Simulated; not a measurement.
# Vibrational modes of MgO

MgO in the hexagonal space group P6₃mc; a = 3.303 Å and c = 5.020 Å. The arrows show how the atoms move in three of the vibrations at the zone centre; half a period later all arrows turn round. Modes computed with PBEsol by linear response (a plane-wave cutoff of 420 eV and 9 × 9 × 6 k-points), at the computed lattice constants.

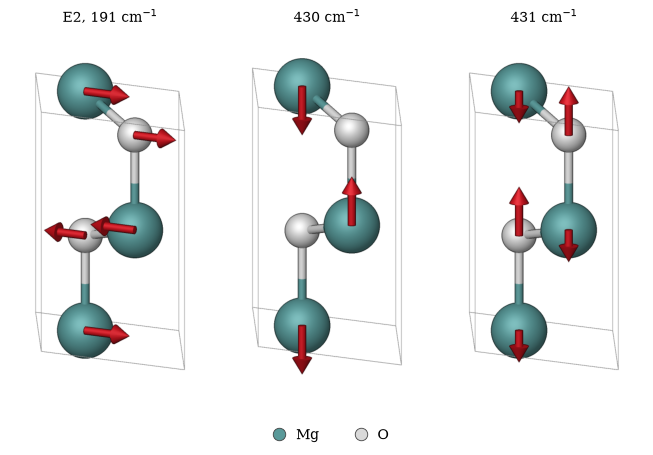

The E2 mode at 191 cm⁻¹ is twofold, so the motion can also point elsewhere; in it Mg has 64 % of the kinetic energy. The mode at 430 cm⁻¹: Mg has 100 % of the kinetic energy. The mode at 431 cm⁻¹: O has 60 % of the kinetic energy. It is active in infrared absorption and Raman scattering. The electric field that a polar vibration sets up near the zone centre splits off a longitudinal mode at a higher frequency, which isn't drawn here.

This is not the usual form of MgO, which has the space group Fm3̄m.

Cost of the run (DFPT phonons and Raman tensors, PBEsol, MgO, 4 atoms, k-mesh 9×9×6, cutoff 420 eV): 2.2 min of wall time on 4 threads of Arm Neoverse V2, shared host.
